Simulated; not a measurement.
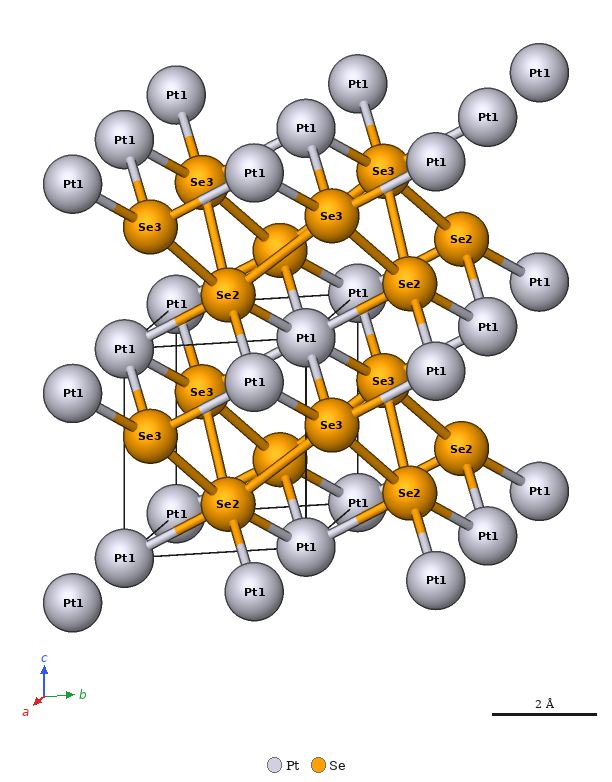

The input geometry (ball-and-stick view of the cell of the calculation, repeated 2 × 2 × 2, seen slightly off an axis; atoms are numbered from 1 in the order of the input).

# Single-point calculation, with input and output: PtSe₂

PtSe₂ (P-3m1, 3 atoms in the cell), computed with DFT, LDA, plane waves, PAW, no spin polarisation.

The structure derives from an entry of the Crystallography Open Database. Figures and captions count atoms from 1; the log counts them from 0 in places.

### The program's output
```
Engine: dft, x86_64-unknown-linux-gnu
Pseudopotentials: kind: paw
Pseudopotential: Pt, paw, valence charge 18, recommended cutoff 420 eV (normal), Pt.paw
Pseudopotential: Se, paw, valence charge 16, recommended cutoff 420 eV (normal), Se.paw
Functional definition: SPW92
  exchange = slater_x
  correlation = pw_c
Crystal: 3 atoms, lattice volume = 46.963 Å³
Basis set: ecut = 420 eV, 925 PW (Γ)
Bands: 30, of which v1, the nominal top of the filled ones, is band 25 counted from 1 (24 counted from 0)
Symmetry: 12 space group operations
Space group: P-3m1 (ITA 164), of the structure as read, at distance tolerance 3.6e-5 Å
k-points: 238 of 2250
Non-local potential: Pt, projectors of the file, l = 0: 3, l = 1: 2, l = 2: 2, l = 3: 1
Non-local potential: Se, projectors of the file, l = 0: 2, l = 1: 2, l = 2: 3, l = 3: 1
PAW form: soft (Blöchl's): semilocal exchange-correlation on the pseudo side does not see the compensation charge
PAW frozen core: Pt, regenerated for the run's functional, and the local potential with it (the file was generated under x = pbe(κ = 0.804, μ = 0.2195149727645171), c = pbe(β = 0.06672455060314922))
PAW frozen core: Se, regenerated for the run's functional, and the local potential with it (the file was generated under x = pbe(κ = 0.804, μ = 0.2195149727645171), c = pbe(β = 0.06672455060314922))
PAW one-centre angular grid: Pt, 590 points (default); XC on 64 Gauss nodes
PAW one-centre angular grid: Se, 590 points (default); XC on 64 Gauss nodes
Initial density: superposition of atomic densities (neutral atoms: chi_scale 0, normalization atom), corrected by the library's trained network
Initial wavefunctions: pseudopotential atomic-orbital guess
Functional: x = slater, c = lda
SCF iter   1: F=—  HF=-23012.032295 eV  |F-HF|=—  |Δ(HF+E_count)|=         —  Δρ=7.23e-3  dr2=1.90e-2  ethr=1.77e-3  ⟨swp⟩=7.1  Hψ=28280  notcnv=0
preconditioner: auto → Kerker (q_TF=auto, 2.757 Å⁻¹)  [metal: Δε(μ)=0.026 eV  Ē_g=11.354 eV  σ=0.150 eV  W_gap=0.04  n_scr=20 (ndim 8)  ℏωp=25.4 eV  f_vac=0.000  D(μ)=0.51/eV (n_scr^D=0)]
SCF iter   2: F=—  HF=-23012.028140 eV  |F-HF|=—  |Δ(HF+E_count)|=   4.15e-3  Δρ=3.17e-3  dr2=2.37e-3  ethr=3.80e-5  ⟨swp⟩=3.1  Hψ=14101  notcnv=0  defer=1
SCF iter   3: F=—  HF=-23012.027664 eV  |F-HF|=—  |Δ(HF+E_count)|=   4.76e-4  Δρ=1.07e-3  dr2=3.21e-4  ethr=4.74e-6  ⟨swp⟩=3.0  Hψ=14015  notcnv=0
iter 4 solved again at ethr=2.96e-8 eV; its pass at ethr=6.43e-7 eV (dr2=1.48e-5 eV) is discarded
SCF iter   4: F=—  HF=-23012.027618 eV  |F-HF|=—  |Δ(HF+E_count)|=   4.64e-5  Δρ=1.69e-4  dr2=1.50e-5  ethr=2.96e-8  ⟨swp⟩=3.1  Hψ=31097  notcnv=0
SCF iter   5: F=—  HF=-23012.027616 eV  |F-HF|=—  |Δ(HF+E_count)|=   1.90e-6  Δρ=6.69e-5  dr2=2.41e-6  ethr=2.96e-8  ⟨swp⟩=3.0  Hψ=17517  notcnv=0
SCF iter   6: F=—  HF=-23012.027613 eV  |F-HF|=—  |Δ(HF+E_count)|=   3.19e-6  Δρ=2.75e-5  dr2=3.55e-7  ethr=4.81e-9  ⟨swp⟩=3.0  Hψ=18474  notcnv=0
SCF iter   7: F=-23012.027612 eV  HF=-23012.027612 eV  |F-HF|=6.28e-8  |Δ(HF+E_count)|=   9.66e-8  Δρ=9.29e-6  dr2=5.87e-8  ethr=7.11e-10  ⟨swp⟩=3.0  Hψ=17867  notcnv=0
SCF 1 converged in 7 iterations: F = -23012.027612 eV  dr2 = 5.87e-8
  Residual-converged pass: ⟨swp⟩=2.9  Hψ=13482  notcnv=0  max |occ|·‖R‖ = 6.6e-6 eV (tolerance 6.7e-6 eV)  dr2=5.86e-8  dr2_onsite=3.39e-8  max |Δocc| = 2.1e-9
  greatest PAW one-centre occupation: 1.000 electrons in one spin orbital (limit 2), on the Se atom at site 2 (counted from 0), in its partial waves of l = 2
```

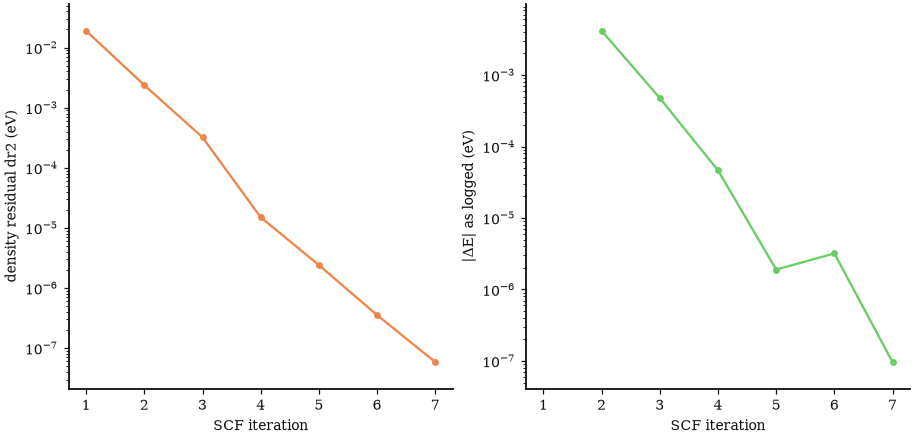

Convergence of the self-consistent field: density residual dr2 and size of the energy change against the SCF iteration. The residual falls at every step.

```
SCF converged after 7 iterations
Free energy (F): -23012.027612 eV
Harris-Foulkes:  -23012.027612 eV  (|F-HF|=6.28e-8)
Internal energy: -23011.985846 eV  (E = F + TS)
E sigma→0 (E₀):  -23012.006729 eV
Entropy (-TS):   -0.041766 eV (-13.922 meV/atom)
Fermi energy:    18.436307 eV
--- Per-component energies (eV) ---
  E_band       = -728.731430
  E_kinetic    = 891.878582
  E_local      = -5464.294745  (includes V_loc(G=0)·N_el)
  E_nonlocal   = -968.624439
  E_hartree    = 2596.988642
  E_xc         = -475.067823
  E_vxc        = -509.466181  (∫ρ·V_xc dr)
  E_paw        = -12834.013560  (= ΣΔE_a)
  E_vpaw       = 127.799812  (= ΣTr[D̂ρ^β])
  E_aug_tail   = -0.001004  (compensation charges beyond the density's cutoff)
  E_ewald      = -6763.750091
  E_core_change = 4.898594  (= ΣΔE_core)
  E_smearing   = -0.041766  (= −TS)
  E_closure    = 0.000000  (closes the sum)
  Σ components = -23012.027612   (vs F -23012.027612, Δ=0.00e0)
--- Forces (eV/Å), atoms counted from 1 ---
  atom   1  Pt    -0.00000000     0.00000000     0.00000000
  atom   2  Se    -0.00000000    -0.00000000    -0.00609577
  atom   3  Se     0.00000000     0.00000000     0.00609577
  max |Σ_I F_I| component: 8.67e-19 eV/Å
--- Stress (GPa, compression-positive) ---
       30.019894      -0.000000      -0.000000
       -0.000000      30.019894      -0.000000
       -0.000000      -0.000000      29.989051
  P = ⅓ Tr σ = 30.0096 GPa (300.096 kbar)
--- Band table (eV; the first three rows and the last of 238) ---
  k-point 0: bands = ["-81.3649", "-35.5798", "-35.5798", "-35.4726", "-30.6153", "-30.6153", "-30.5986", "-30.5986", "-30.5906", "-30.5905", "-30.5905", "-30.5804", "-30.5760", "-30.5760", "0.6427", "6.1743", "9.8824", "10.9539", "10.9539", "14.0116", "14.0116", "15.7222", "17.3213", "17.3213", "18.7835", "18.7835", "19.2399", "21.4965", "23.8958", "25.6368"]
  k-point 1: bands = ["-81.3649", "-35.5798", "-35.5798", "-35.4727", "-30.6148", "-30.6148", "-30.5990", "-30.5990", "-30.5907", "-30.5901", "-30.5901", "-30.5803", "-30.5766", "-30.5766", "0.7205", "5.8390", "10.2372", "10.9809", "10.9809", "13.9822", "13.9822", "15.7191", "17.0626", "17.0626", "19.0977", "19.1071", "19.1071", "21.3835", "24.3141", "25.6633"]
  k-point 2: bands = ["-81.3649", "-35.5798", "-35.5798", "-35.4730", "-30.6132", "-30.6132", "-30.5999", "-30.5999", "-30.5909", "-30.5892", "-30.5892", "-30.5800", "-30.5782", "-30.5782", "0.9516", "5.0868", "11.0468", "11.0537", "11.0537", "13.9137", "13.9137", "15.7077", "16.5747", "16.5747", "18.5140", "19.7936", "19.7936", "21.6252", "25.1021", "25.6814"]
  k-point 237: bands = ["-81.3645", "-35.5915", "-35.5915", "-35.4728", "-30.6087", "-30.6008", "-30.6008", "-30.5952", "-30.5943", "-30.5902", "-30.5902", "-30.5840", "-30.5840", "-30.5831", "3.8062", "3.8062", "10.2343", "10.2343", "11.9954", "12.0447", "13.8066", "13.8066", "14.5544", "15.5713", "15.5713", "22.3335", "22.3335", "25.5060", "26.5964", "26.8937"]
```

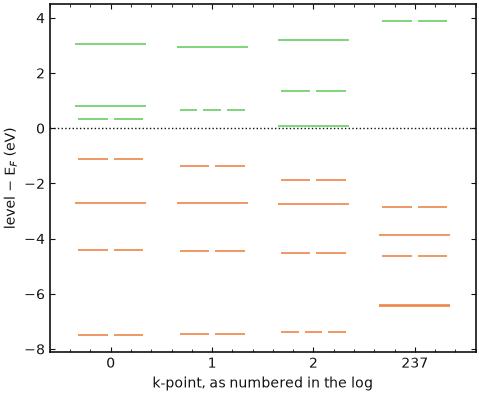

Kohn–Sham levels near the Fermi level (dotted) at the few k-points that the log prints; levels within 0.02 eV of each other stand side by side. The system is metallic on the full mesh.

This output came from the following input.

### The input
```yaml
crystal:
  lattice:
    - [3.6076287901, 0.0, 0.0]
    - [-1.8038143951, 3.1242981797, 0.0]
    - [0.0, 0.0, 4.1666011332]
  atoms:
    - { symbol: Pt, position: [0.0, 0.0, 0.0] }
    - { symbol: Se, position: [0.3333333333, 0.6666666667, 0.2933141437] }
    - { symbol: Se, position: [0.6666666667, 0.3333333333, 0.7066858563] }
basis:
  ecutwfc: 420
  precision: f64
kpoints:
  mp_grid: { grid: [15, 15, 10] }
hamiltonian:
  xc: lda
scf:
  occupations: { method: fermi_dirac, width: 0.15 }
  eigensolver: { kind: davidson }
output:
  forces: true
  eigenvalues: true
  stress: true
```

Command:
```bash
dft run input.yaml --threads 1 --pin off --max-ram 3072MiB --backend cpu --events-out ev --progress --plain --runs-dir out
```

### Summary

| quantity | value |
| --- | --- |
| outcome | converged |
| space group (tolerance 0.01 Å) | P-3m1 (164) |
| electrons treated | 50 |
| free energy | −23012.0276 eV |
| Fermi energy | 18.436 eV |
| gap on the k-point mesh | none (metallic) |
| pressure | 30.01 GPa |
| largest force (length of the vector) | 0.006 eV/Å |
| hardware | 1 thread of Intel Xeon @ 2.50GHz (Skylake/Cascade Lake), 32 GiB of memory available, shared host |
| wall time | 26 s |
| peak memory | 0.52 GiB |

### Remarks

Settings chosen away from the usual ones: kpoints.mp_grid.grid set to [15, 15, 10] (from [12, 12, 8]); scf.eigensolver.kind set to davidson; basis.precision set to f64. Results for this metal are sensitive to the k-point mesh. Spin–orbit coupling is left out, which matters for Pt. The cell is under a pressure of 30 GPa at this level, so it is not at its equilibrium volume.
